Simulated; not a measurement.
# CaMg(110) (Pm-3m bulk, the cell from a database of computed structures, not from a measurement, 4 atomic planes (those closer than 0.6 Å count as one), 8 Å, CaMg-terminated): simulated STM

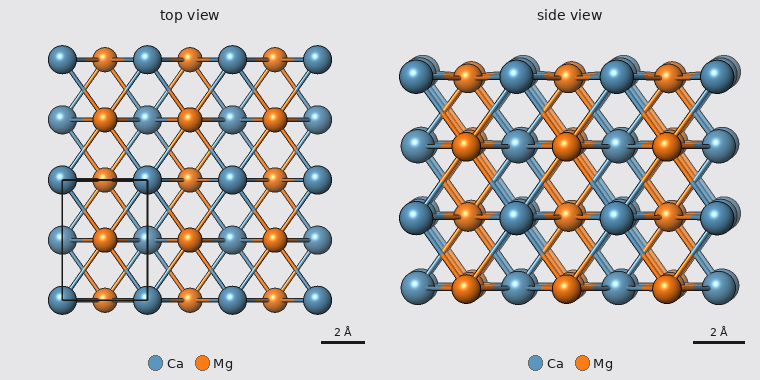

The relaxed structure from above and from the side.

Level of theory: DFT PBE, scalar-relativistic, plane waves, PAW. Cutoff 420 eV, 15 × 11 k-points, Gaussian smearing 0.1 eV, dipole correction. The slab is a cut without reconstruction beyond its cell, at the source's lattice constants, with its lower half held fixed and the rest relaxed. No spin polarisation. The run warns that the functional's potential is rough in the thin density of the vacuum, where the tip is; weak contrasts and barriers may feel it.

Images follow the Tersoff–Hamann model: the current is the local density of the sample's states between the Fermi level and the bias, at the tip's centre. Bias windows are sharp sums over the levels of the k mesh.

The calculation's input:

```yaml
crystal:
  lattice:
    - [3.966138, 0.0, 0.0]
    - [0.0, 5.60896615, 0.0]
    - [0.0, 0.0, 26.4134490383]
  atoms:
    - { symbol: Ca, position: [0.0, 0.5, 0.3407355089] }
    - { symbol: Mg, position: [0.5, 0.0, 0.3407355089] }
    - { symbol: Ca, position: [0.0, 0.0, 0.4469118396] }
    - { symbol: Mg, position: [0.5, 0.5, 0.4469118396] }
    - { symbol: Ca, position: [0.0, 0.5, 0.5527043819] }
    - { symbol: Mg, position: [0.5, 0.0, 0.553693468] }
    - { symbol: Ca, position: [0.0, 0.0, 0.6584414392] }
    - { symbol: Mg, position: [0.5, 0.5, 0.6542753596] }
basis:
  ecutwfc: 420.0
  fft_grid_basis: typed
kpoints:
  mp_grid: { grid: [15, 11, 1] }
hamiltonian:
  xc: pbe
  pseudopotentials: { kind: paw }
scf:
  occupations: { method: gaussian, width: 0.1 }
output:
  forces: true
  eigenvalues: true
  band_densities:
    - { e_range: [-2.0, -1.0] }
    - { e_range: [-1.0, -0.5] }
    - { e_range: [-0.5, -0.25] }
    - { e_range: [-0.25, 0.0] }
    - { e_range: [0.0, 0.25] }
    - { e_range: [0.25, 0.5] }
    - { e_range: [0.5, 1.0] }
    - { e_range: [1.0, 1.5] }
  band_residual_tolerance: 1.0e-05
  write_potential: true
  elf: true
  write_density: true
  volumetric_format: npy
efield:
  axis: 3
  dipole_correction: true
  ramp_width: 0.04
checkpoint:
  read: start.run
  write: ck
  compress: false
  write_wavefunctions: false
  write_every: 100000
```

Launched as:

```sh
dft run input.yaml --threads 1 --pin off --max-ram 2211MiB --backend cpu --events-out ev --progress --plain --runs-dir out
```

Cost without the relaxation before it: 10 min on 1 thread of Arm Neoverse N1, on a shared host, peak memory 1.5 GiB.

Part 1: One image

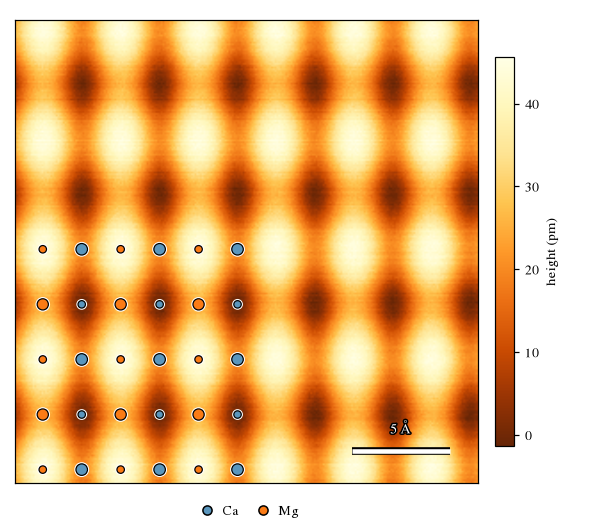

Constant-current image at a set point of 1.1 × 10⁻³ e/Å³ of this surface, sample bias +1.00 V. The atoms seen from above are drawn over one corner (deeper ones smaller). Noise was added to mimic a scan.

**Assign the bright and dark features to the surface structure.**

The brightest spots lie over the sites above the Mg atoms 2.8 Å below the top plane; the darkest points are over the sites above the Ca atoms 2.8 Å below the top plane. The corrugation is 44 pm at a mean tip height of 3.5 Å.

Part 2: Approach curves

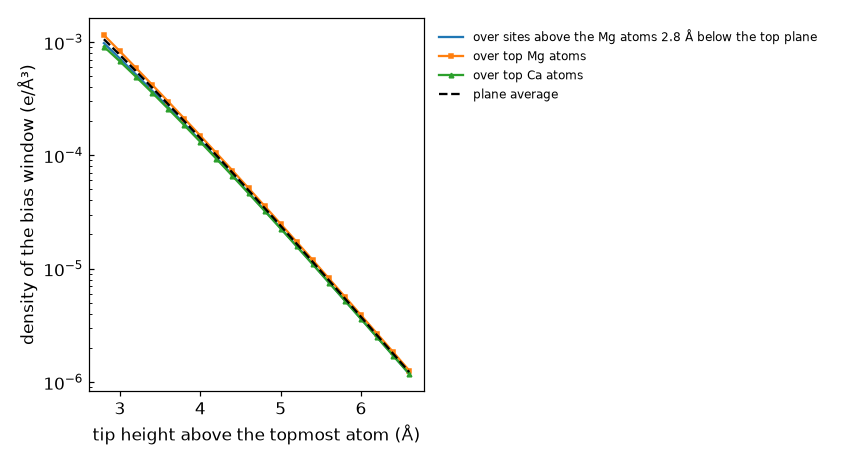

Approach curves over this surface at a sample bias of −0.50 V.

**How fast does the current decay, and what apparent barrier height does that imply?**

Near 4 Å the plane average falls as exp(−1.74 z/Å), a factor of 5.7 per ångström, which gives an apparent barrier of 2.9 eV (0.952 eV Å² times the slope squared). The vacuum level lies 3.18 eV above zero bias. The curve is still bending at 4 Å, since the potential hasn't yet risen to the vacuum level: further out the slope reaches 1.87 per Å, an apparent barrier of 3.3 eV. That far value is close to 3.18 eV. At 4 Å the 0.25 eV of states nearest the highest filled state carry 85 % of the density.

Part 3: States by depth

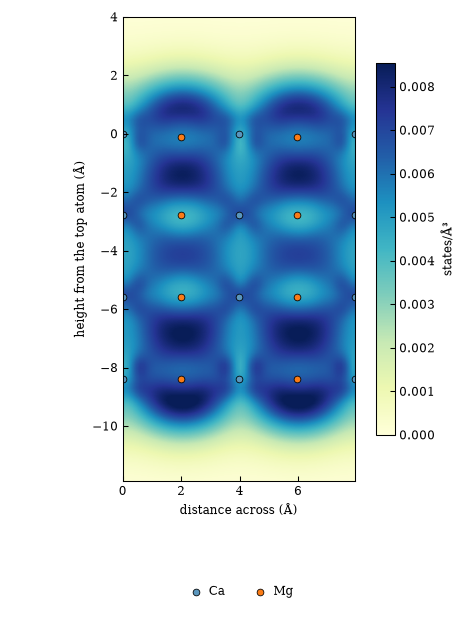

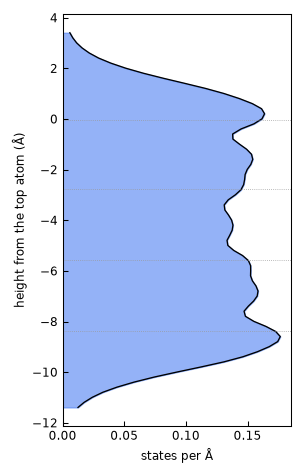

Density of all states between 0.00 and +0.25 eV (zero: the Fermi level) of this surface: side view, averaged along the second cell vector, and the full density summed over planes, the part near the nuclei included (dotted lines mark the atomic planes).

The first picture shows the smooth PAW orbitals' density alone; the shares below count all of it.

**How is this energy window spread over the atomic planes?**

The window holds 1.8 states per cell. Shares by plane (space cut midway between planes), top to bottom: CaMg 27 %, CaMg 21 %, CaMg 24 %, CaMg 28 %; the outer planes' shares include the vacuum, and density in a gap between layers is shared out between the planes on either side.

Part 4: Bias series

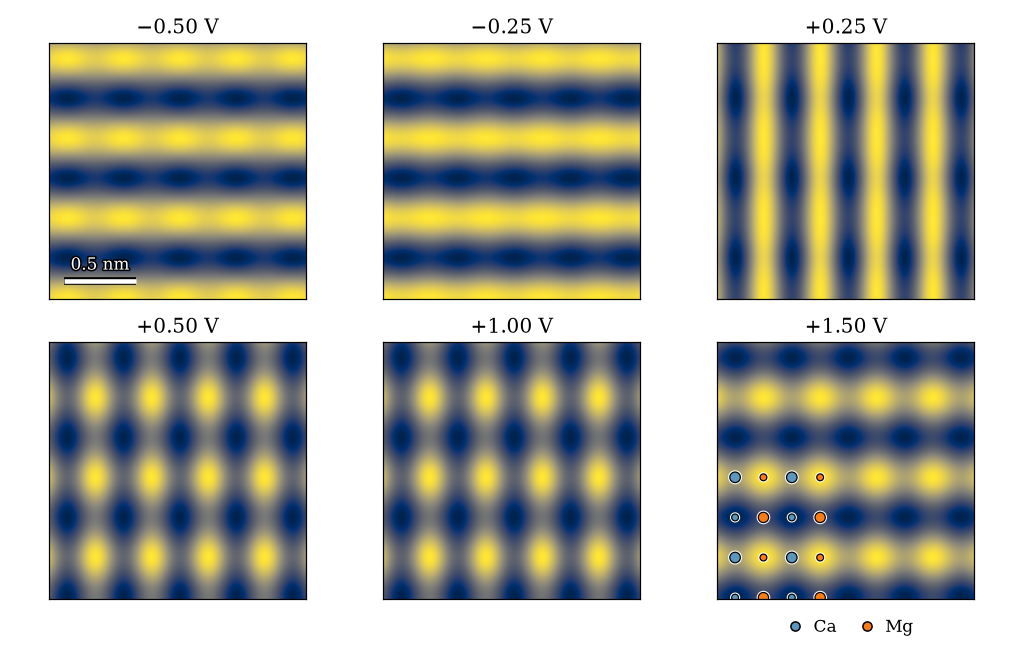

Constant-height images of this surface at 6 sample biases, each on its own colour scale; the last has the atoms seen from above drawn over one corner (deeper ones smaller).

**How do the images change with bias?**

```tsv
bias	height (Å)	bright/dark	brightest over
−0.50 V	4.5	1.1	sites above the Ca atoms 2.8 Å below the top plane
−0.25 V	4.5	1.2	top Mg atoms
+0.25 V	4.5	1.2	top Mg atoms
+0.50 V	4.5	1.8	sites above the Mg atoms 2.8 Å below the top plane
+1.00 V	4.5	1.6	sites above the Mg atoms 2.8 Å below the top plane
+1.50 V	4.5	1.6	sites above the Mg atoms 2.8 Å below the top plane
```

The slab has states at the Fermi level, so this model gives a current down to small biases. Its work function (top face) is 3.18 eV.

The weakest contrasts here depend on the k mesh and on the tip.
